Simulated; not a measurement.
# Direct or indirect: Te (P3_121)

```yaml
crystal:
  lattice:
    - [4.45400, 0.00000, 0.00000]
    - [-2.22700, 3.85728, 0.00000]
    - [0.00000, 0.00000, 5.92400]
  atoms:
    - { symbol: Te, position: [0.73100, 0.73100, 0.00000] }
    - { symbol: Te, position: [0.00000, 0.26900, 0.66667] }
    - { symbol: Te, position: [0.26900, 0.00000, 0.33333] }
```

Method: PBE, independent particles, without spin-orbit coupling, line width 0.1 eV (Gaussian). The band structure gives a fundamental gap of 0.19 eV. The spectrum of vertical transitions near the edge:

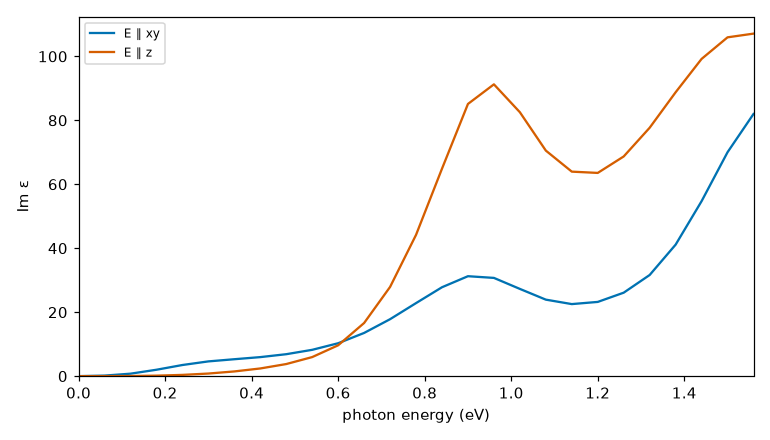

Is the gap direct or indirect, and about where do vertical transitions set in?

Direct: the band path has its least direct gap at the fundamental one, 0.19 eV, and the curves rise from there. Lines are broadened by 0.1 eV, which spreads the edge.

Measured cost of the runs behind these results (PBE, Te, 3 atoms, k-mesh 6×6×4, cutoff 420 eV), all on 4 threads of AMD EPYC (Zen 3), shared host:

| run | dense mesh | wall time |
| --- | --- | --- |
| SCF and bands | – | 9.6 s |
| SCF and optical response | 6×6×4 | 6 min |

[Logs are printed without paths, hosts, clocks, repeated set-up lines and the standing remarks that a program may print on its own settings, such as how far it seeks lower states.]
